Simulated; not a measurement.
# Collinear magnetic orders of LaFe2Ge2, part 2 of 2

Aim: find out whether LaFe2Ge2 carries moments, and which collinear order costs least.

Plane-wave spin-polarised DFT; first run at PBEsol; each input names its own settings.

So far, largest site moment (μB): step 2 (start 1: ferro ++) 2.33; step 3 (antiferromagnetic, start moments [0.0, 2.8, -2.8, 0.0, 0.0] μB …) 2.01.

In doubt: couplings from runs with rigid moments are approximate, which bears on exchange couplings and what follows from them.

## (4) Start 3: antiferro q=(0,1/2,0) +−+−

Level of this step: PBEsol; plane-wave spin-polarised DFT, collinear, PAW, self-consistent single point; PAW set soft_1.

Wavevectors q are in fractions of the reciprocal vectors of the first cell as typed.

This order needs a doubled cell of 10 atoms.

File input.yaml:

```yaml
crystal:
  lattice:
    - [-2.0405867247, 2.0405867247, 5.4789382642]
    - [4.0811734494, -4.0811734494, 10.9578765284]
    - [2.0405867247, 2.0405867247, -5.4789382642]
  atoms:
    - { symbol: La, position: [0.0, 0.0, 0.0] }
    - { symbol: La, position: [0.0, 0.5, 0.0] }
    - { symbol: Fe, position: [0.75, 0.125, 0.5], spin: 2.8 }
    - { symbol: Fe, position: [0.75, 0.625, 0.5], spin: -2.8 }
    - { symbol: Fe, position: [0.25, 0.375, 0.5], spin: 2.8 }
    - { symbol: Fe, position: [0.25, 0.875, 0.5], spin: -2.8 }
    - { symbol: Ge, position: [0.62101412, 0.31050706, 0.0] }
    - { symbol: Ge, position: [0.62101412, 0.81050706, 0.0] }
    - { symbol: Ge, position: [0.37898588, 0.18949294, 0.0] }
    - { symbol: Ge, position: [0.37898588, 0.68949294, 0.0] }
magnetization:
  spin_polarized: true
kpoints:
  mp_grid: { grid: [14, 7, 14] }
hamiltonian:
  xc: pbesol
  pseudopotentials: { kind: paw, paw: { folder: soft_1 }, xc_functional: pbe }
scf:
  occupations: { method: fermi_dirac, width: 0.1 }
  lower_state_search: "off"
checkpoint:
  write: ground.run
  compress: false
  write_wavefunctions: false
  write_every: 100000
```

Launch:

```bash
$ dft run input.yaml --threads 4 --pin off --max-ram 8192MiB --backend cpu --events-out ev --progress --plain --runs-dir out
```

Numbers of over 12 decimals in the logs are rounded to 6 here.

Output:

```text
[...]
Crystal: 10 atoms, lattice volume = 182.514 Å³
Basis set: ecut = 420 eV, 3571 PW (Γ), FFT grids on a1+a3, a2+2a3, a3
Bands: 92, of which v1, the nominal top of the filled ones, is band 71 counted from 1 (70 counted from 0)
Symmetry: 4 space group operations
[...]
k-points: 372 of 1372
[...]
Starting moments: Σ|m| = 11.2 μB on 4 of 10 sites
[...]
Free energy (F): -47136.696863 eV
[...]
Internal energy: -47136.342163 eV  (E = F + TS)
E sigma→0 (E₀):  -47136.519513 eV
Entropy (-TS):   -0.354700 eV (-35.470 meV/atom)
Fermi energy:    13.361080 eV
[...]
[key lines of the parts left out:]
SCF converged after 17 iterations
Magnetization: 0.0000 μB (71.0000 up, 71.0000 down)
```

Run time: 2.7 min. Hardware: 4 threads of Arm Neoverse V2, shared host; peak memory 5.8 GiB.

Site moment by atom:

```csv
atom,site moment (μB)
La1,0.00
La2,0.00
Fe3,2.05
Fe4,-2.05
Fe5,2.05
Fe6,-2.05
Ge7,-0.02
Ge8,0.02
Ge9,-0.02
Ge10,0.02
```

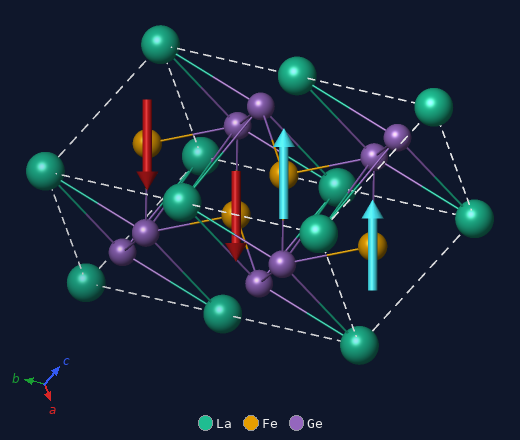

Site moment as arrows, the longest 2.05 μB. Up and down stand for the sign. Arrows give size and sign along the axis of quantisation, drawn up and down the page. The two directions have two colours. Bonds to atoms that aren't drawn are left out. Some periodic images of atoms are drawn too.

The run ends antiferromagnetic, with moments up to 2.05 μB, 4.23 meV an atom above the first run in free energy.

## (5) Start 4: antiferro q=(1/2,1/2,1/2) +−+−

The density is converged from the given moments; the state reached depends on that start.

The cell is doubled to 10 atoms to hold this order.

This run holds the same structure in another cell (a 6.192 → 12.385 Å, b 12.385 → 10.958 Å, c 6.192 → 4.081 Å, α 141.5 → 90.0°, β 141.5 → 70.8°, γ 55.6 → 27.8°).

input.yaml, the sections that differ from step 4:

```yaml
crystal:
  lattice:
    - [-4.0811734494, 4.0811734494, 10.9578765284]
    - [0.0, 0.0, 10.9578765284]
    - [0.0, 4.0811734494, 0.0]
  atoms:
    - { symbol: La, position: [0.0, 0.0, 0.0] }
    - { symbol: La, position: [0.5, 0.0, 0.0] }
    - { symbol: Fe, position: [0.0, 0.25, 0.5], spin: 2.8 }
    - { symbol: Fe, position: [0.5, 0.25, 0.5], spin: -2.8 }
    - { symbol: Fe, position: [0.5, 0.75, 0.5], spin: 2.8 }
    - { symbol: Fe, position: [0.0, 0.75, 0.5], spin: -2.8 }
    - { symbol: Ge, position: [0.0, 0.62101412, 0.0] }
    - { symbol: Ge, position: [0.5, 0.62101412, 0.0] }
    - { symbol: Ge, position: [0.0, 0.37898588, 0.0] }
    - { symbol: Ge, position: [0.5, 0.37898588, 0.0] }
kpoints:
  mp_grid: { grid: [7, 14, 14] }
# magnetization, hamiltonian, scf, checkpoint: as in step 4
```

Output:

```text
[...]
Crystal: 10 atoms, lattice volume = 182.514 Å³
Basis set: ecut = 420 eV, 3589 PW (Γ)
Bands: 92, of which v1, the nominal top of the filled ones, is band 71 counted from 1 (70 counted from 0)
Symmetry: 16 space group operations
[...]
k-points: 144 of 1372
[...]
Starting moments: Σ|m| = 11.2 μB on 4 of 10 sites
[...]
Free energy (F): -47136.713145 eV
[...]
Internal energy: -47136.418470 eV  (E = F + TS)
E sigma→0 (E₀):  -47136.565808 eV
Entropy (-TS):   -0.294676 eV (-29.468 meV/atom)
Fermi energy:    13.363797 eV
[...]
[key lines of the parts left out:]
SCF converged after 17 iterations
Magnetization: 0.0000 μB (71.0000 up, 71.0000 down)
```

It took 64 s on 4 threads; peak memory 2.7 GiB.

The run ends antiferromagnetic, with moments up to 2.26 μB, 2.60 meV an atom above the first run in free energy.

## (6) Run 5 (antiferro q=(1/2,1/2,1/2) +−−+)

The cell is doubled to 10 atoms to hold this order.

input.yaml: that of step 5 with these lines changed.

```diff
@@ -10,4 +10,4 @@
     - { symbol: Fe, position: [0.5, 0.25, 0.5], spin: -2.8 }
-    - { symbol: Fe, position: [0.5, 0.75, 0.5], spin: 2.8 }
-    - { symbol: Fe, position: [0.0, 0.75, 0.5], spin: -2.8 }
+    - { symbol: Fe, position: [0.5, 0.75, 0.5], spin: -2.8 }
+    - { symbol: Fe, position: [0.0, 0.75, 0.5], spin: 2.8 }
     - { symbol: Ge, position: [0.0, 0.62101412, 0.0] }
```

Output:

```text
[...]
Crystal: 10 atoms, lattice volume = 182.514 Å³
Basis set: ecut = 420 eV, 3589 PW (Γ)
Bands: 92, of which v1, the nominal top of the filled ones, is band 71 counted from 1 (70 counted from 0)
Symmetry: 16 space group operations
[...]
k-points: 144 of 1372
[...]
Starting moments: Σ|m| = 11.2 μB on 4 of 10 sites
[...]
Free energy (F): -47136.687675 eV
[...]
Internal energy: -47136.298861 eV  (E = F + TS)
E sigma→0 (E₀):  -47136.493268 eV
Entropy (-TS):   -0.388814 eV (-38.881 meV/atom)
Fermi energy:    13.340580 eV
[...]
[key lines of the parts left out:]
SCF converged after 18 iterations
Magnetization: 0.0000 μB (71.0000 up, 71.0000 down)
```

The job ended after 63 s (4 threads; peak memory 2.7 GiB).

The run ends antiferromagnetic, with moments up to 2.14 μB, 5.15 meV an atom above the first run in free energy.

## (7) Ranking

Lowest of the starts tried; no proof of the ground state. Ranking, by row:

```csv
typed order,final state,order kept,energy over the lowest (meV an atom),energy (meV a magnetic atom),largest moment (μB),net moment (μB a cell),atoms
ferro ++,ferromagnetic,yes,0,0,2.333,4.611,5
"antiferro q=(1/2,1/2,1/2) +-+-",antiferromagnetic,yes,2.605,6.512,2.263,0,10
"antiferro q=(0,1/2,0) +-+-",antiferromagnetic,yes,4.233,10.58,2.046,0,10
"antiferro q=(1/2,1/2,1/2) +--+",antiferromagnetic,yes,5.152,12.88,2.136,0,10
antiferro +-,antiferromagnetic,yes,24.53,61.33,2.01,0,5
```

## (8) Against a Heisenberg model

Couplings from a run on the lowest state (rigid moments), the nearest shells, then any above a tenth of the largest J:

```csv
pair,distance (Å),mean J (meV),range within the shell (meV)
Fe–Fe,2.89,20.0,0
Fe–Fe,4.08,-3.56,0
Fe–Fe,5.48,-0.845,0
Fe–Fe,5.77,-0.453,0
Fe–Fe,6.19,-0.935,0
Fe–Fe,6.45,-0.107,0
Fe–Fe,6.83,1.61,1.4
Fe–Fe,7.96,0.0546,0
```

With E = −Σ J e·e over ordered pairs, summed pair by pair out to 11.76 Å, the orders cost (meV a magnetic atom):

```csv
typed order,self-consistent,from the couplings
ferro ++,0.0,0.0
"antiferro q=(1/2,1/2,1/2) +-+-",6.5,7.7
"antiferro q=(0,1/2,0) +-+-",10.6,68.1
"antiferro q=(1/2,1/2,1/2) +--+",12.9,133.7
antiferro +-,61.3,174.9
```

## (9) Summary of results

| Property | Result |
| --- | --- |
| lowest state found | ferromagnetic (typed ferro ++) |
| largest site moment in that state | 2.33 μB |
| net moment a cell in that state | 4.61 μB |
| next state | antiferromagnetic, 6.51 meV a magnetic atom higher |

What this shows: Of the runs that finished, the ferromagnetic state from the start «ferro ++» lies lowest, with moments up to 2.33 μB, 6.5 meV a magnetic atom below the next, an antiferromagnetic state. The couplings rank the orders as the self-consistent runs do, but miss their sizes by more than the largest.

What this leaves open: Only free energies at a smearing of 0.1 eV are compared; with states at the Fermi level the differences shift at zero width. Only 5 distinct end states were reached, which is no proof of the ground state: further patterns and wavevectors are not in the ranking. The cell is a computed entry of a database, at its computed volume; whether it is the phase that this substance takes at low temperature was not checked, so the results belong to this structure alone. The program's own search for lower states was off in the run that this rests on.

[Logs and program files are shortened in this print: banners, set-up blocks, solver, clock and traceback lines can be left out without a mark of their own.]

[Logs are printed without paths, hosts, clocks, repeated set-up lines and the standing remarks that a program may print on its own settings, such as how far it seeks lower states.]

[Hosts, paths, dates, database ids (printed as entryN), source tags and the programs' standing remarks are cut or masked in the printed files.]

[Where a cell is said to come from a database of computed structures, the database is the Materials Project.]
